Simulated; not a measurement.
# GdTaO4 (P2/c): the equilibrium volume

At what volume is GdTaO4 (P2/c) free of pressure?

Method: DFT PBE, scalar-relativistic, plane waves, PAW.

## Step 1: The system as given

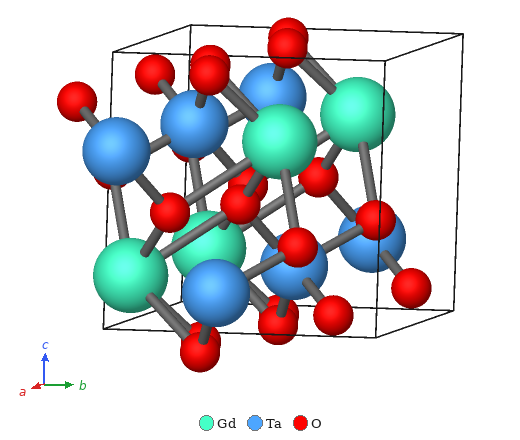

Start, viewed slightly off an axis; gadolinium teal, tantalum blue, oxygen red. 2×1×1 cells are drawn. Atoms on the faces are drawn again on the opposite ones.

Structure file:

```cif
data_structure
_symmetry_space_group_name_H-M 'P 1'
_symmetry_Int_Tables_number 1
_cell_length_a 5.1852
_cell_length_b 5.5243
_cell_length_c 5.3738
_cell_angle_alpha 90.000
_cell_angle_beta 96.690
_cell_angle_gamma 90.000
_cell_volume 152.88
loop_
_atom_site_label
_atom_site_type_symbol
_atom_site_fract_x
_atom_site_fract_y
_atom_site_fract_z
_atom_site_occupancy
Gd1 Gd 0.50000 0.23490 0.25000 1
Gd2 Gd 0.50000 0.76510 0.75000 1
Ta1 Ta 0.00000 0.69140 0.25000 1
Ta2 Ta 0.00000 0.30860 0.75000 1
O1 O 0.27080 0.56370 0.49430 1
O2 O 0.72920 0.56370 0.00570 1
O3 O 0.72920 0.43630 0.50570 1
O4 O 0.27080 0.43630 0.99430 1
O5 O 0.25390 0.91380 0.10310 1
O6 O 0.74610 0.91380 0.39690 1
O7 O 0.74610 0.08620 0.89690 1
O8 O 0.25390 0.08620 0.60310 1
```

The moments start at Gd 7.00 μB.

## Step 2: The first run (PBE, 4×4×4 mesh)

Input file input.yaml:

```yaml
crystal:
  lattice:
    - [5.18516906, 0.0, 0.0]
    - [0.0, 5.52429292, 0.0]
    - [-0.6260347, 0.0, 5.33720419]
  atoms:
    - { symbol: Gd, position: [0.5, 0.2349, 0.25], spin: 7.0 }
    - { symbol: Gd, position: [0.5, 0.7651, 0.75], spin: 7.0 }
    - { symbol: Ta, position: [0.0, 0.6914, 0.25] }
    - { symbol: Ta, position: [0.0, 0.3086, 0.75] }
    - { symbol: O, position: [0.2708, 0.5637, 0.4943] }
    - { symbol: O, position: [0.7292, 0.5637, 0.0057] }
    - { symbol: O, position: [0.7292, 0.4363, 0.5057] }
    - { symbol: O, position: [0.2708, 0.4363, 0.9943] }
    - { symbol: O, position: [0.2539, 0.9138, 0.1031] }
    - { symbol: O, position: [0.7461, 0.9138, 0.3969] }
    - { symbol: O, position: [0.7461, 0.0862, 0.8969] }
    - { symbol: O, position: [0.2539, 0.0862, 0.6031] }
basis:
  ecutwfc: 420
kpoints:
  mp_grid: { grid: [4, 4, 4] }
hamiltonian:
  xc: pbe
scf:
  occupations: { method: gaussian, width: 0.1 }
  lower_state_search: "off"
output:
  forces: true
  stress: true
  eigenvalues: true
  populations: true
  hubbard: { sites: [{ species: Gd, l: f }] }
magnetization:
  spin_polarized: true
```

On the command line:

```bash
dft run input.yaml --threads 8 --pin off --max-ram 14336MiB --backend cpu --events-out ev --progress --plain --runs-dir out
```

What it wrote:

```text
Warning: RAYON_NUM_THREADS=8 ignored (pool sized by the plan → 8); use --threads N
Gd: projections on atomic orbitals take those of the free atom [Kr 4d10] 4f7 5s2 5p6 5d1 6s2, of charge +0.00 (hamiltonian.pseudopotentials.projection_atoms); the dataset's partial waves leave at most 2.5e-4 of an orbital's norm unspanned inside its sphere
Engine: dft, aarch64-unknown-linux-gnu
Pseudopotentials: kind: paw
Pseudopotential: Gd, paw, valence charge 18, recommended cutoff 420 eV (normal), Gd.paw
Pseudopotential: Ta, paw, valence charge 13, recommended cutoff 420 eV (normal), Ta.paw
Pseudopotential: O, paw, valence charge 6, recommended cutoff 420 eV (normal), O.paw
Functional definition: PBE
  parameter kappa = 0.804
  parameter beta = 0.06672455060314922
  exchange = pbe_x(kappa = kappa, mu = beta*pi^2/3)
  correlation = pbe_c(beta = beta)
Crystal: 12 atoms, lattice volume = 152.881 Å³
Basis set: ecut = 420 eV, 2983 PW (Γ), exchange–correlation on 72×80×72 points (8 copies of the dense FFT grid, shifted against one another)
Bands: 75, of which v1, the nominal top of the filled ones, is band 55 counted from 1 (54 counted from 0)
Symmetry: 4 space group operations
Space group: P2/c (ITA 13), of the structure as read, at distance tolerance 5.3e-5 Å
Magnetic group: BNS 13.65 (UNI 72), of the structure as read, at distance tolerance 5.3e-5 Å
k-points: 30 of 64
Non-local potential: Gd, projectors of the file, l = 0: 3, l = 1: 2, l = 2: 2, l = 3: 3
Non-local potential: Ta, projectors of the file, l = 0: 3, l = 1: 2, l = 2: 2, l = 3: 1
Non-local potential: O, projectors of the file, l = 0: 2, l = 1: 2, l = 2: 1
PAW form: soft (Blöchl's): semilocal exchange-correlation on the pseudo side does not see the compensation charge
PAW one-centre angular grid: Gd, 590 points (default); XC on 64 Gauss nodes
PAW one-centre angular grid: Ta, 590 points (default); XC on 64 Gauss nodes
PAW one-centre angular grid: O, 110 points (default); XC on 64 Gauss nodes
Initial density: superposition of atomic densities (chi_scale 0.1, normalization cell, long waves kept (reshape's long-wave potential 0.01 eV rms))
Starting moments: Σ|m| = 14 μB on 2 of 12 sites
Initial wavefunctions: pseudopotential atomic-orbital guess
Functional: x = pbe(κ = 0.804, μ = 0.2195149727645171), c = pbe(β = 0.06672455060314922)
SCF iter   1: F=—  HF=-43087.180912 eV  |F-HF|=—  |Δ(HF+E_count)|=         —  Δρ=3.31e-1 (↑1.95e-1 ↓3.31e-1)  dr2=5.27e2  dr2_m=1.26e1  M=6.100 μB ∫|m|=6.108 μB  β_m=0.04  ethr=3.10e-3  ⟨swp⟩=5.8  Hψ=17681  notcnv=0
Mixer restart at iter 1: flushing history
preconditioner: auto → Kerker (q_TF=auto, 2.583 Å⁻¹)  [metal: Δε(μ)=0.001 eV  Ē_g=11.413 eV  σ=0.100 eV  W_gap=0.01  n_scr=42 (ndim 8)  ℏωp=28.5 eV  f_vac=0.000  D(μ)=20.74/eV (n_scr^D=310)]
spin=Collinear: Kerker preconditioning applied to the charge; magnetization (m = ρ↑ − ρ↓) channel mixes plain (no charge-response kernel on spin).
SCF iter   2: F=—  HF=-43079.185253 eV  |F-HF|=—  |Δ(HF+E_count)|=    8.00e0  Δρ=1.67e-1 (↑1.67e-1 ↓1.61e-1)  dr2=1.69e1  dr2_m=3.59e1  M=14.000 μB ∫|m|=14.000 μB  β_m=1.00  ethr=3.10e-3  ⟨swp⟩=3.1  Hψ=8673  notcnv=0  defer=638
preconditioner: auto → Resta (q_TF=auto, 2.583 Å⁻¹)  ε∞=7.2  [insulator: Δε(μ)=0.399 eV  Ē_g=11.480 eV  σ=0.100 eV  W_gap=0.99  n_scr=42 (ndim 8)  ℏωp=28.5 eV  f_vac=0.000  D(μ)=0.03/eV (n_scr^D=0)  ε∞_Penn≈7.2]
spin=Collinear: Resta preconditioning applied to the charge; magnetization (m = ρ↑ − ρ↓) channel mixes plain (no charge-response kernel on spin).
SCF iter   3: F=—  HF=-43072.942309 eV  |F-HF|=—  |Δ(HF+E_count)|=    6.24e0  Δρ=5.16e-2 (↑4.39e-2 ↓5.16e-2)  dr2=2.37e1  dr2_m=1.30e-1  M=13.550 μB ∫|m|=13.550 μB  β_m=0.28  ethr=3.10e-3  ⟨swp⟩=2.5  Hψ=9134  notcnv=0  defer=576
Mixer restart at iter 3: flushing history
SCF iter   4: F=—  HF=-43077.308649 eV  |F-HF|=—  |Δ(HF+E_count)|=    4.37e0  Δρ=4.85e-2 (↑2.54e-2 ↓4.85e-2)  dr2=3.18e0  dr2_m=1.26e0  M=14.000 μB ∫|m|=14.013 μB  β_m=0.57  ethr=3.10e-3  ⟨swp⟩=4.0  Hψ=10966  notcnv=0  defer=422
Mixer restart at iter 4: flushing history
SCF iter   5: F=—  HF=-43077.657750 eV  |F-HF|=—  |Δ(HF+E_count)|=   3.49e-1  Δρ=2.79e-2 (↑1.76e-2 ↓2.79e-2)  dr2=1.83e0  dr2_m=2.94e-1  M=14.000 μB ∫|m|=14.006 μB  β_m=1.00  ethr=2.89e-3  ⟨swp⟩=2.5  Hψ=6303  notcnv=0  defer=434
SCF iter   6: F=—  HF=-43079.351641 eV  |F-HF|=—  |Δ(HF+E_count)|=    1.69e0  Δρ=8.80e-3 (↑8.62e-3 ↓8.80e-3)  dr2=3.90e-1  dr2_m=4.95e-3  M=14.000 μB ∫|m|=14.003 μB  β_m=0.30  ethr=1.66e-3  ⟨swp⟩=2.8  Hψ=7208  notcnv=0  defer=435
Mixer restart at iter 6: flushing history
spin-set hold released at iteration 6 (site moments contracting): the magnetisation degrees of freedom join the quasi-Newton model from the next iteration; the mixer history was flushed
SCF iter   7: F=—  HF=-43080.840484 eV  |F-HF|=—  |Δ(HF+E_count)|=    1.49e0  Δρ=6.68e-3 (↑6.57e-3 ↓6.68e-3)  dr2=2.33e-1  dr2_m=2.16e-3  M=14.000 μB ∫|m|=14.004 μB  β_m=0.65  ethr=3.55e-4  ⟨swp⟩=2.0  Hψ=7152  notcnv=0  defer=481
SCF iter   8: F=—  HF=-43082.329534 eV  |F-HF|=—  |Δ(HF+E_count)|=    1.49e0  Δρ=2.97e-3 (↑2.97e-3 ↓2.75e-3)  dr2=4.33e-2  dr2_m=3.33e-4  M=14.000 μB ∫|m|=14.009 μB  β_m=0.65  ethr=2.12e-4  ⟨swp⟩=2.6  Hψ=8270  notcnv=0  defer=484
SCF iter   9: F=—  HF=-43082.323822 eV  |F-HF|=—  |Δ(HF+E_count)|=   5.71e-3  Δρ=1.71e-3 (↑1.71e-3 ↓1.45e-3)  dr2=1.69e-2  dr2_m=2.96e-4  M=14.000 μB ∫|m|=14.013 μB  β_m=0.69  ethr=3.93e-5  ⟨swp⟩=2.2  Hψ=7462  notcnv=0  defer=487
SCF iter  10: F=—  HF=-43082.324938 eV  |F-HF|=—  |Δ(HF+E_count)|=   1.12e-3  Δρ=7.01e-4 (↑7.01e-4 ↓6.87e-4)  dr2=4.00e-3  dr2_m=3.62e-5  M=14.000 μB ∫|m|=14.013 μB  β_m=0.85  ethr=1.54e-5  ⟨swp⟩=1.6  Hψ=5364  notcnv=0  defer=488
SCF iter  11: F=—  HF=-43082.326772 eV  |F-HF|=—  |Δ(HF+E_count)|=   1.83e-3  Δρ=4.42e-4 (↑4.27e-4 ↓4.42e-4)  dr2=1.32e-3  dr2_m=1.37e-6  M=14.000 μB ∫|m|=14.013 μB  β_m=0.75  ethr=3.63e-6  ⟨swp⟩=2.0  Hψ=6098  notcnv=0  defer=488
SCF iter  12: F=—  HF=-43082.326951 eV  |F-HF|=—  |Δ(HF+E_count)|=   1.79e-4  Δρ=1.05e-4 (↑1.05e-4 ↓1.04e-4)  dr2=1.10e-4  dr2_m=1.67e-7  M=14.000 μB ∫|m|=14.014 μB  β_m=0.85  ethr=1.20e-6  ⟨swp⟩=2.0  Hψ=5911  notcnv=0  defer=487
SCF iter  13: F=—  HF=-43082.327068 eV  |F-HF|=—  |Δ(HF+E_count)|=   1.17e-4  Δρ=4.46e-5 (↑4.46e-5 ↓4.16e-5)  dr2=1.37e-5  dr2_m=1.59e-7  M=14.000 μB ∫|m|=14.014 μB  β_m=0.79  ethr=9.98e-8  ⟨swp⟩=2.0  Hψ=5945  notcnv=0  defer=485
SCF iter  14: F=—  HF=-43082.327093 eV  |F-HF|=—  |Δ(HF+E_count)|=   2.51e-5  Δρ=2.19e-5 (↑2.16e-5 ↓2.19e-5)  dr2=3.71e-6  dr2_m=3.82e-9  M=14.000 μB ∫|m|=14.014 μB  β_m=0.77  ethr=1.25e-8  ⟨swp⟩=2.0  Hψ=7435  notcnv=0  defer=486
SCF iter  15: F=—  HF=-43082.327094 eV  |F-HF|=—  |Δ(HF+E_count)|=   1.11e-6  Δρ=8.72e-6 (↑8.67e-6 ↓8.72e-6)  dr2=6.16e-7  dr2_m=7.44e-9  M=14.000 μB ∫|m|=14.014 μB  β_m=0.89  ethr=3.37e-9  ⟨swp⟩=2.0  Hψ=5780  notcnv=0  defer=486
SCF iter  16: F=-43082.327095 eV  HF=-43082.327095 eV  |F-HF|=5.46e-8  |Δ(HF+E_count)|=   6.89e-7  Δρ=2.74e-6 (↑2.74e-6 ↓2.74e-6)  dr2=6.94e-8  dr2_m=5.49e-10  M=14.000 μB ∫|m|=14.014 μB  ethr=9.09e-11  ⟨swp⟩=11.8  Hψ=23250  notcnv=0
SCF 1 converged in 16 iterations: F = -43082.327095 eV  dr2 = 6.94e-8
SCF converged after 16 iterations
Magnetization: 14.0000 μB (62.0000 up, 48.0000 down)
Absolute magnetization: 14.0149 μB (∫|ρ↑−ρ↓|, with the PAW one-centre terms)
Spin contamination: 0.0133 ħ² per cell (⟨S²⟩ above its minimum at these occupations)
Per-site moments (μB) at R_I (Å): [(6.64647279216315, 0.841122123876726), (6.64647279216315, 0.8411221238767258), (0.009637663798832373, 0.8002152799002575), (0.009637663798832446, 0.8002152799002574), (0.006045220588133184, 0.8002152799002575), (0.006045220588133118, 0.8002152799002576), (0.006045220588133166, 0.8002152799002574), (0.006045220588133383, 0.8002152799002578), (0.004802711592448141, 0.8360621928395658), (0.004802711592448198, 0.8360621928395658), (0.004802711592447756, 0.8360621928395662), (0.004802711592447737, 0.8360621928395661)]
Free energy (F): -43082.327095 eV
Harris-Foulkes:  -43082.327095 eV  (|F-HF|=5.46e-8)
Internal energy: -43082.327095 eV  (E = F + TS)
E sigma→0 (E₀):  -43082.327095 eV
Fermi energy:    12.296123 eV
--- Per-component energies (eV) ---
  E_band       = -296.174103
  E_kinetic    = 2941.938064
  E_local      = -7987.349197  (includes V_loc(G=0)·N_el)
  E_nonlocal   = 986.774692
  E_hartree    = 3075.532611
  E_xc         = -1497.742074
  E_vxc        = -1672.194384  (∫ρ·V_xc dr)
  E_paw        = -30954.198742  (= ΣΔE_a)
  E_vpaw       = -716.428830  (= ΣTr[D̂ρ^β])
  E_aug_tail   = 0.019635  (compensation charges beyond the density's cutoff)
  E_ewald      = -9647.302083
  E_smearing   = -0.000000  (= −TS)
  E_closure    = 0.000000  (closes the sum)
  Σ components = -43082.327095   (vs F -43082.327095, Δ=0.00e0)
--- Forces (eV/Å), atoms counted from 1 ---
  atom   1  Gd     0.00000000    -3.35877989     0.00000000
  atom   2  Gd     0.00000000     3.35877989     0.00000000
  atom   3  Ta     0.00000000     5.52991980     0.00000000
  atom   4  Ta     0.00000000    -5.52991980     0.00000000
  atom   5  O     -4.06634527    -1.98138167    -2.15669720
  atom   6  O      4.06634527    -1.98138167     2.15669720
  atom   7  O      4.06634527     1.98138167     2.15669720
  atom   8  O     -4.06634527     1.98138167    -2.15669720
  atom   9  O     -2.73908821    -2.28245531     0.51697702
  atom  10  O      2.73908821    -2.28245531    -0.51697702
  atom  11  O      2.73908821     2.28245531    -0.51697702
  atom  12  O     -2.73908821     2.28245531     0.51697702
  max |Σ_I F_I| component: 1.33e-15 eV/Å
--- Stress (GPa, compression-positive) ---
       -7.431363       0.000000      25.425710
        0.000000       6.270695       0.000000
       25.425709       0.000000      12.971236
  P = ⅓ Tr σ = 3.9369 GPa (39.369 kbar)
--- Band table (eV; the first three rows and the last of 60) ---
  k-point 0 ↑: bands = ["-57.3828", "-57.3779", "-31.2151", "-31.1867", "-24.0205", "-23.9403", "-23.9259", "-23.8596", "-23.7582", "-23.7513", "-10.1748", "-10.0144", "-9.9339", "-9.1444", "-8.7710", "-8.7259", "-7.0124", "-6.4041", "-5.5888", "-5.5325", "-4.7685", "-4.5959", "-4.4993", "-4.4564", "5.1836", "5.4860", "5.9960", "6.0501", "6.0963", "6.2994", "7.4679", "7.5242", "7.5645", "7.6172", "7.9495", "7.9552", "8.2133", "8.3205", "8.3225", "8.5709", "8.7833", "8.9006", "8.9109", "9.1804", "9.2780", "9.3297", "9.4052", "9.4966", "9.5578", "9.5993", "9.6529", "9.6788", "9.8042", "9.8466", "9.9414", "9.9913", "10.0998", "10.2027", "10.2146", "10.6376", "10.7283", "11.1522", "13.6927", "14.1155", "14.3321", "14.5185", "15.0526", "15.3264", "15.7822", "16.4096", "16.6542", "17.0686", "17.2501", "17.2809", "17.9082"]
  k-point 1 ↑: bands = ["-57.3821", "-57.3786", "-31.2110", "-31.1909", "-24.0127", "-23.9648", "-23.9021", "-23.8640", "-23.7581", "-23.7532", "-10.1998", "-10.1271", "-9.7640", "-9.2480", "-8.8184", "-8.8089", "-6.6748", "-6.2378", "-5.6357", "-5.6157", "-4.7147", "-4.6245", "-4.6097", "-4.5296", "5.3762", "5.5293", "5.9864", "6.0600", "6.0852", "6.7093", "6.8095", "7.0846", "7.4056", "7.8596", "8.0233", "8.1242", "8.1265", "8.4282", "8.5178", "8.7394", "8.7875", "8.8614", "8.9301", "9.0649", "9.2682", "9.3697", "9.4075", "9.4821", "9.5049", "9.5240", "9.6205", "9.6715", "9.7477", "9.7623", "9.8616", "10.0072", "10.1163", "10.1495", "10.2974", "10.4550", "10.7282", "11.0116", "13.8424", "14.1923", "14.3361", "14.5337", "15.2120", "15.4184", "16.1961", "16.2155", "16.7644", "17.0532", "17.1984", "17.2756", "17.9080"]
  k-point 2 ↑: bands = ["-57.3803", "-57.3803", "-31.2010", "-31.2010", "-23.9922", "-23.9922", "-23.8781", "-23.8781", "-23.7566", "-23.7566", "-10.2070", "-10.2070", "-9.4990", "-9.4990", "-8.8670", "-8.8670", "-6.0984", "-6.0984", "-5.7996", "-5.7996", "-4.7440", "-4.7440", "-4.5824", "-4.5824", "5.6793", "5.6793", "5.9627", "5.9627", "6.2416", "6.2416", "6.9299", "6.9299", "7.7524", "7.7524", "7.7674", "7.7674", "8.3591", "8.3591", "8.6737", "8.6737", "8.8676", "8.8676", "9.1129", "9.1129", "9.2817", "9.2817", "9.4254", "9.4254", "9.4926", "9.4926", "9.6128", "9.6128", "9.7806", "9.7806", "9.8916", "9.8916", "10.0602", "10.0602", "10.2945", "10.2945", "10.8206", "10.8206", "14.1188", "14.1188", "14.4492", "14.4492", "15.3861", "15.3861", "16.3380", "16.3380", "17.0548", "17.0548", "17.1215", "17.1215", "18.5199"]
  k-point 29 ↓: bands = ["-57.3704", "-57.3704", "-28.1952", "-28.1952", "-23.9820", "-23.9820", "-23.8622", "-23.8622", "-23.7429", "-23.7429", "-8.9148", "-8.9148", "-8.2236", "-8.2236", "-6.6790", "-6.6790", "-6.0735", "-6.0735", "-5.5814", "-5.5814", "-4.2303", "-4.2303", "-3.6328", "-3.6328", "5.9911", "5.9911", "6.5851", "6.5851", "6.7821", "6.7821", "7.0392", "7.0392", "7.5761", "7.5761", "8.1130", "8.1130", "8.4014", "8.4014", "8.6214", "8.6214", "8.7794", "8.7794", "9.8569", "9.8569", "10.1390", "10.1390", "10.4906", "10.4906", "13.5576", "13.5576", "14.1816", "14.1816", "14.5890", "14.5890", "14.6201", "14.6201", "14.6703", "14.6703", "14.7391", "14.7391", "14.7605", "14.7605", "14.9737", "14.9737", "15.0557", "15.0557", "15.6320", "15.6320", "16.4383", "16.4383", "16.7431", "16.7431", "18.3067", "18.3067", "18.8780"]
--- Löwdin populations: 12 sites ---
  site symbol       q [e]    m [muB]
     0     Gd     17.0976     6.9120
     1     Gd     17.0976     6.9120
     2     Ta     11.3243     0.0239
     3     Ta     11.3243     0.0239
     4      O      6.5761     0.0181
     5      O      6.5761     0.0181
     6      O      6.5761     0.0181
     7      O      6.5761     0.0181
     8      O      6.6233     0.0120
     9      O      6.6233     0.0120
    10      O      6.6233     0.0120
    11      O      6.6233     0.0120
  spilling = 0.003261 (of n_electrons = 110.000000)
--- Occupation matrices: 2 shells (Löwdin-built; ε = 2.00e-2, provisional) ---
  Gd0 f_4F: site group C2 (2)
  Gd0 f_4F up     Tr n = 6.9868  λ = 0.996 0.997 0.998 0.998 0.999 0.999 0.999  [7× z3 0.14 B(0.57)]
  Gd0 f_4F dn     Tr n = 0.1567  λ = 0.008 0.012 0.015 0.018 0.020 0.035 0.049  [7× z3 0.14 B(0.57)]
  Gd1 f_4F: site group C2 (2)
  Gd1 f_4F up     Tr n = 6.9868  λ = 0.996 0.997 0.998 0.998 0.999 0.999 0.999  [7× z3 0.14 B(0.57)]
  Gd1 f_4F dn     Tr n = 0.1567  λ = 0.008 0.012 0.015 0.018 0.020 0.035 0.049  [7× z3 0.14 B(0.57)]
  Tr n, λ and their labels are of the run-group-symmetrised matrices; stabiliser: 4 of 8 elements of G0×{1,Θ} (closed), max defect 8.9e-16 at τ = 4.2e-3
```

Run time: 14 s. Hardware: 8 threads of Arm Neoverse V1, shared host; peak memory 1.1 GiB.

This gives: volume 12.740 Å³/atom, pressure 3.94 GPa, gap on the mesh 2.25 eV, spin moments in the atoms' spheres Gd 6.65 μB.

(Part 1 of 3 ends here.)
